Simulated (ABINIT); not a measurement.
# NaH: how lattice vibrations change the gap

NaH, cubic, space group Fm3̄m (No. 225); a = 4.794 Å. The shift comes from the electron–phonon self-energy, computed by ABINIT with PBEsol and summed on 32 × 32 × 32 phonon wavevectors, taken at the Kohn–Sham energies.

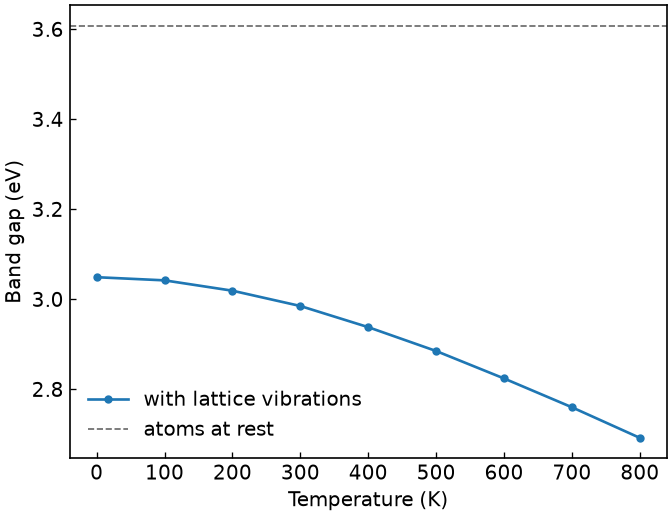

Zero-point motion lowers the gap by 559 meV. At 300 K the shift is −623 meV. Above about 500 K the curve is nearly straight, with a slope of −0.64 meV/K. At the band edges the quasiparticle weight is as low as 0.43, so this simple sum is rough here. Thermal expansion is left out, and the gap of the resting crystal, 3.61 eV, is that of PBEsol, which is too small as a rule.

Measured cost of this study's runs, whether or not they are used above (ABINIT, PBEsol, NaH, 2 atoms, cutoff 44 Ha, q-mesh 4×4×4), all on 4 MPI ranks of Intel Xeon at 2.70GHz, shared host:

| run | k-mesh | dense mesh | wall time |
| --- | --- | --- | --- |
| phonons and first-order potentials by linear response | 8×8×8 | – | 29 min |
| electron-phonon self-energy | 32×32×32 | 32×32×32 | 7.8 min |

Each time is that of one step. Some steps read the files of earlier runs, which need not all be listed here.
